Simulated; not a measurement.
# CaWO4 (I4_1/a): the host for defect calculations, part 2 of 3

Aim: the runs on the perfect crystal CaWO4 (I4_1/a) that a defect calculation needs first.

Plane-wave PAW DFT, PBEsol; single point of the host's primitive cell on a dense mesh (the session's first sound run).

So far: The structure; Primitive cell on a dense mesh; Self-consistent run.

**4. Defect free supercell relaxed from its symmetric sites**

This cell, the one that will hold the defects, is built from the relaxed host. Its coarser k-points can move the atoms a little, so it is relaxed from the symmetric sites, as the reference for the test of stability.

This step: plane-wave PAW DFT, PBEsol; relaxation of the defect-free supercell from its symmetric sites.

pristine.symmetric/input.yaml

```yaml
crystal:
  lattice:
    - [5.223041284, 5.223041284, 0.0]
    - [-5.223041284, 5.223041284, 0.0]
    - [0.0, 0.0, 11.2548005346]
  atoms:
    - { symbol: Ca, position: [0.25, 0.25, 0.75] }
    - { symbol: Ca, position: [0.25, 0.75, 0.25] }
    - { symbol: Ca, position: [0.75, 0.25, 0.25] }
    - { symbol: Ca, position: [0.75, 0.75, 0.75] }
    - { symbol: Ca, position: [0.0, 0.0, 0.5] }
    - { symbol: Ca, position: [0.0, 0.5, 0.0] }
    - { symbol: Ca, position: [0.5, 0.0, 0.0] }
    - { symbol: Ca, position: [0.5, 0.5, 0.5] }
    - { symbol: W, position: [0.25, 0.25, 0.25] }
    - { symbol: W, position: [0.25, 0.75, 0.75] }
    - { symbol: W, position: [0.75, 0.25, 0.75] }
    - { symbol: W, position: [0.75, 0.75, 0.25] }
    - { symbol: W, position: [0.0, 0.0, 0.0] }
    - { symbol: W, position: [0.0, 0.5, 0.5] }
    - { symbol: W, position: [0.5, 0.0, 0.5] }
    - { symbol: W, position: [0.5, 0.5, 0.0] }
    - { symbol: O, position: [0.0429820986, 0.1987050332, 0.9130274273] }
    - { symbol: O, position: [0.0429820986, 0.6987050332, 0.4130274273] }
    - { symbol: O, position: [0.5429820986, 0.1987050332, 0.4130274273] }
    - { symbol: O, position: [0.5429820986, 0.6987050332, 0.9130274273] }
    - { symbol: O, position: [0.4570179014, 0.3012949668, 0.9130274273] }
    - { symbol: O, position: [0.4570179014, 0.8012949668, 0.4130274273] }
    - { symbol: O, position: [0.9570179014, 0.3012949668, 0.4130274273] }
    - { symbol: O, position: [0.9570179014, 0.8012949668, 0.9130274273] }
    - { symbol: O, position: [0.2070179014, 0.0512949668, 0.3369725727] }
    - { symbol: O, position: [0.2070179014, 0.5512949668, 0.8369725727] }
    - { symbol: O, position: [0.7070179014, 0.0512949668, 0.8369725727] }
    - { symbol: O, position: [0.7070179014, 0.5512949668, 0.3369725727] }
    - { symbol: O, position: [0.2929820986, 0.4487050332, 0.3369725727] }
    - { symbol: O, position: [0.2929820986, 0.9487050332, 0.8369725727] }
    - { symbol: O, position: [0.7929820986, 0.4487050332, 0.8369725727] }
    - { symbol: O, position: [0.7929820986, 0.9487050332, 0.3369725727] }
    - { symbol: O, position: [0.0512949668, 0.2929820986, 0.1630274273] }
    - { symbol: O, position: [0.0512949668, 0.7929820986, 0.6630274273] }
    - { symbol: O, position: [0.5512949668, 0.2929820986, 0.6630274273] }
    - { symbol: O, position: [0.5512949668, 0.7929820986, 0.1630274273] }
    - { symbol: O, position: [0.4487050332, 0.2070179014, 0.1630274273] }
    - { symbol: O, position: [0.4487050332, 0.7070179014, 0.6630274273] }
    - { symbol: O, position: [0.9487050332, 0.2070179014, 0.6630274273] }
    - { symbol: O, position: [0.9487050332, 0.7070179014, 0.1630274273] }
    - { symbol: O, position: [0.1987050332, 0.4570179014, 0.5869725727] }
    - { symbol: O, position: [0.1987050332, 0.9570179014, 0.0869725727] }
    - { symbol: O, position: [0.6987050332, 0.4570179014, 0.0869725727] }
    - { symbol: O, position: [0.6987050332, 0.9570179014, 0.5869725727] }
    - { symbol: O, position: [0.3012949668, 0.0429820986, 0.5869725727] }
    - { symbol: O, position: [0.3012949668, 0.5429820986, 0.0869725727] }
    - { symbol: O, position: [0.8012949668, 0.0429820986, 0.0869725727] }
    - { symbol: O, position: [0.8012949668, 0.5429820986, 0.5869725727] }
basis:
  ecutwfc: 420
  xc_grid: 2
hamiltonian:
  xc: pbesol
kpoints:
  mp_grid: { grid: [1, 1, 1] }
scf:
  occupations: { method: fermi_dirac, width: 0.01 }
  max_iter: 80
output:
  forces: true
relax:
  f_tol: 0.01
  max_steps: 60
  escape_saddle: false
checkpoint:
  write: "../pristine.symmetric.run"
  compress: false
  write_wavefunctions: false
  write_every: 100000
```

On the command line:

```bash
dft run input.yaml --threads 4 --pin off --max-ram 7536MiB --backend cpu --events-out ev --progress --plain --runs-dir out
```

Numbers of over 12 decimals in the logs are rounded to 6 here.

The log of the run:

```text
[... repeated set-up lines and file paths are left out, and long positions are rounded to six places ...]
[...]
Crystal: 48 atoms, lattice volume = 614.066 Å³
Basis set: ecut = 420 eV, 12061 PW (Γ), exchange–correlation on 100×100×160 points (8 copies of the dense FFT grid, shifted against one another)
Bands: 240, of which v1, the nominal top of the filled ones, is band 192 counted from 1 (191 counted from 0)
Symmetry: 32 space group operations
[...]
k-points: 1
[...]
SCF iter   1: F=—  HF=-114396.663704 eV  |F-HF|=—  |Δ(HF+E_count)|=         —  Δρ=1.52e-2  dr2=1.21e0  ethr=1.77e-3  ⟨swp⟩=6.0  Hψ=1012  notcnv=0  defer=15
[...]
SCF iter   6: F=-114396.385360 eV  HF=-114396.385358 eV  |F-HF|=2.02e-6  |Δ(HF+E_count)|=   1.29e-5  Δρ=1.47e-5  dr2=1.41e-6  ethr=6.51e-10  ⟨swp⟩=4.0  Hψ=756  notcnv=0
SCF 1 converged in 6 iterations: F = -114396.385360 eV  dr2 = 1.41e-6
[...]
relax step   1: F+E_penalty+E_count = -114396.38535977 eV  Δ(F+E_penalty+E_count) = +0.000e0 eV  max|allowed force component| = 2.796e-2 eV/Å  Δτ_max = 0.0000 Å  (6 SCF iters, dr2 threshold 2.50e-6 eV, accepted)
[... the SCF cycles and remarks between the steps are left out from here to the last step ...]
relax step   2: F+E_penalty+E_count = -114396.38838118 eV  Δ(F+E_penalty+E_count) = -3.021e-3 eV  max|allowed force component| = 2.665e-2 eV/Å  Δτ_max = 0.0111 Å  (6 SCF iters, accepted)
SCF iter   1: F=—  HF=-114396.391561 eV  |F-HF|=—  |Δ(HF+E_count)|=         —  Δρ=2.02e-4  dr2=2.30e-4  ethr=5.09e-7  ⟨swp⟩=4.0  Hψ=431  notcnv=0  defer=41
[...]
SCF iter   5: F=-114396.389242 eV  HF=-114396.389242 eV  |F-HF|=3.92e-8  |Δ(HF+E_count)|=   1.10e-7  Δρ=3.29e-6  dr2=6.55e-8  ethr=2.60e-11  ⟨swp⟩=3.0  Hψ=789  notcnv=0
SCF 3 converged in 5 iterations: F = -114396.389242 eV  dr2 = 6.55e-8
relax step   3: F+E_penalty+E_count = -114396.38924248 eV  Δ(F+E_penalty+E_count) = -8.613e-4 eV  max|allowed force component| = 4.559e-3 eV/Å  Δτ_max = 0.0026 Å  (5 SCF iters, accepted)
SCF converged after 5 iterations
Free energy (F): -114396.389242 eV
[...]
Internal energy: -114396.389242 eV  (E = F + TS)
E sigma→0 (E₀):  -114396.389242 eV
Fermi energy:    9.487471 eV
[...]
--- Forces (eV/Å), atoms counted from 1 ---
  atom   1  Ca     0.00000000     0.00000000     0.00000000
  atom   2  Ca     0.00000000     0.00000000    -0.00000000
  atom   3  Ca     0.00000000     0.00000000     0.00000000
  atom   4  Ca     0.00000000     0.00000000    -0.00000000
  atom   5  Ca     0.00000000     0.00000000     0.00000000
  atom   6  Ca     0.00000000     0.00000000     0.00000000
  atom   7  Ca     0.00000000     0.00000000    -0.00000000
  atom   8  Ca     0.00000000     0.00000000    -0.00000000
  atom   9  W     -0.00000000    -0.00000000     0.00000000
  atom  10  W     -0.00000000    -0.00000000    -0.00000000
  atom  11  W     -0.00000000    -0.00000000     0.00000000
  atom  12  W     -0.00000000    -0.00000000    -0.00000000
  atom  13  W      0.00000000    -0.00000000     0.00000000
  atom  14  W     -0.00000000    -0.00000000     0.00000000
  atom  15  W     -0.00000000    -0.00000000     0.00000000
  atom  16  W     -0.00000000    -0.00000000    -0.00000000
  atom  17  O      0.00298546    -0.00267532    -0.00455926
  atom  18  O      0.00298546    -0.00267532    -0.00455926
  atom  19  O      0.00298546    -0.00267532    -0.00455926
  atom  20  O      0.00298546    -0.00267532    -0.00455926
  atom  21  O     -0.00298546     0.00267532    -0.00455926
  atom  22  O     -0.00298546     0.00267532    -0.00455926
  atom  23  O     -0.00298546     0.00267532    -0.00455926
  atom  24  O     -0.00298546     0.00267532    -0.00455926
  atom  25  O     -0.00298546     0.00267532     0.00455926
  atom  26  O     -0.00298546     0.00267532     0.00455926
  atom  27  O     -0.00298546     0.00267532     0.00455926
  atom  28  O     -0.00298546     0.00267532     0.00455926
  atom  29  O      0.00298546    -0.00267532     0.00455926
  atom  30  O      0.00298546    -0.00267532     0.00455926
  atom  31  O      0.00298546    -0.00267532     0.00455926
  atom  32  O      0.00298546    -0.00267532     0.00455926
  atom  33  O      0.00267532     0.00298546    -0.00455926
  atom  34  O      0.00267532     0.00298546    -0.00455926
  atom  35  O      0.00267532     0.00298546    -0.00455926
  atom  36  O      0.00267532     0.00298546    -0.00455926
  atom  37  O     -0.00267532    -0.00298546    -0.00455926
  atom  38  O     -0.00267532    -0.00298546    -0.00455926
  atom  39  O     -0.00267532    -0.00298546    -0.00455926
  atom  40  O     -0.00267532    -0.00298546    -0.00455926
  atom  41  O     -0.00267532    -0.00298546     0.00455926
  atom  42  O     -0.00267532    -0.00298546     0.00455926
  atom  43  O     -0.00267532    -0.00298546     0.00455926
  atom  44  O     -0.00267532    -0.00298546     0.00455926
  atom  45  O      0.00267532     0.00298546     0.00455926
  atom  46  O      0.00267532     0.00298546     0.00455926
  atom  47  O      0.00267532     0.00298546     0.00455926
  atom  48  O      0.00267532     0.00298546     0.00455926
  max |Σ_I F_I| component: 6.94e-18 eV/Å
--- Relaxed structure (3 steps of the walk, 3 accepted, 0 SCFs on fresh bases) ---
  F+E_penalty+E_count = -114396.38924248 eV   max|allowed force component| = 4.559e-3 eV/Å
  atoms:
    - { symbol: Ca, position: [0.25, 0.25, 0.75] }
    - { symbol: Ca, position: [0.25, 0.75, 0.25] }
    - { symbol: Ca, position: [0.75, 0.25, 0.25] }
    - { symbol: Ca, position: [0.75, 0.75, 0.75] }
    - { symbol: Ca, position: [0, 0, 0.5] }
    - { symbol: Ca, position: [0.0, 0.5, 0] }
    - { symbol: Ca, position: [0.5, 0.0, 0] }
    - { symbol: Ca, position: [0.5, 0.5, 0.5] }
    - { symbol: W, position: [0.25, 0.25, 0.25] }
    - { symbol: W, position: [0.25, 0.75, 0.75] }
    - { symbol: W, position: [0.75, 0.25, 0.75] }
    - { symbol: W, position: [0.75, 0.75, 0.25] }
    - { symbol: W, position: [0, 0, 0] }
    - { symbol: W, position: [0.0, 0.5, 0.5] }
    - { symbol: W, position: [0.5, 0.0, 0.5] }
    - { symbol: W, position: [0.5, 0.5, 0] }
    - { symbol: O, position: [0.044155, 0.198393, 0.913106] }
    - { symbol: O, position: [0.044155, 0.698393, 0.413106] }
    - { symbol: O, position: [0.544155, 0.198393, 0.413106] }
    - { symbol: O, position: [0.544155, 0.698393, 0.913106] }
    - { symbol: O, position: [0.455845, 0.301607, 0.913106] }
    - { symbol: O, position: [0.455845, 0.801607, 0.413106] }
    - { symbol: O, position: [0.955845, 0.301607, 0.413106] }
    - { symbol: O, position: [0.955845, 0.801607, 0.913106] }
    - { symbol: O, position: [0.205845, 0.051607, 0.336894] }
    - { symbol: O, position: [0.205845, 0.551607, 0.836894] }
    - { symbol: O, position: [0.705845, 0.051607, 0.836894] }
    - { symbol: O, position: [0.705845, 0.551607, 0.336894] }
    - { symbol: O, position: [0.294155, 0.448393, 0.336894] }
    - { symbol: O, position: [0.294155, 0.948393, 0.836894] }
    - { symbol: O, position: [0.794155, 0.448393, 0.836894] }
    - { symbol: O, position: [0.794155, 0.948393, 0.336894] }
    - { symbol: O, position: [0.051607, 0.294155, 0.163106] }
    - { symbol: O, position: [0.051607, 0.794155, 0.663106] }
    - { symbol: O, position: [0.551607, 0.294155, 0.663106] }
    - { symbol: O, position: [0.551607, 0.794155, 0.163106] }
    - { symbol: O, position: [0.448393, 0.205845, 0.163106] }
    - { symbol: O, position: [0.448393, 0.705845, 0.663106] }
    - { symbol: O, position: [0.948393, 0.205845, 0.663106] }
    - { symbol: O, position: [0.948393, 0.705845, 0.163106] }
    - { symbol: O, position: [0.198393, 0.455845, 0.586894] }
    - { symbol: O, position: [0.198393, 0.955845, 0.086894] }
    - { symbol: O, position: [0.698393, 0.455845, 0.086894] }
    - { symbol: O, position: [0.698393, 0.955845, 0.586894] }
    - { symbol: O, position: [0.301607, 0.044155, 0.586894] }
    - { symbol: O, position: [0.301607, 0.544155, 0.086894] }
    - { symbol: O, position: [0.801607, 0.044155, 0.086894] }
    - { symbol: O, position: [0.801607, 0.544155, 0.586894] }
```

Run time: 4.6 s. Hardware: 4 threads of Intel Xeon Platinum 8488C (Sapphire Rapids), shared host; peak memory 0.84 GiB.

The steps of the relaxation:

| step | energy less that of the first step (eV) | largest force component (eV/Å) |
| --- | --- | --- |
| 1 | 0.0000 | 0.0280 |
| 2 | -0.0030 | 0.0267 |
| 3 | -0.0039 | 0.0046 |

Forces are held to the 32 operations that the run works with; a distortion that breaks them can't arise in this run.

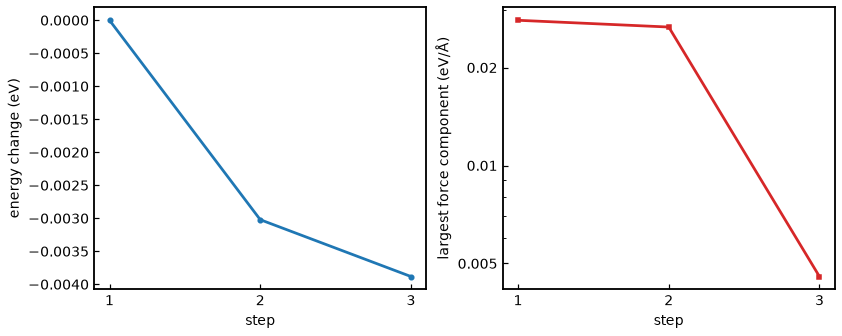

Energy and largest force along the relaxation.

(Continued in part 3 of 3.)

[Logs are printed without paths, hosts, clocks, repeated set-up lines and the standing remarks that a program may print on its own settings, such as how far it seeks lower states.]

[Hosts, paths, dates, database ids (printed as entryN), source tags and the programs' standing remarks are cut or masked in the printed files.]

[Runs of the host that timed out are not shown.]

[For some hosts the program warned that the k-mesh of the response run may be too coarse for force constants and the static dielectric constant; such warnings are not always shown.]
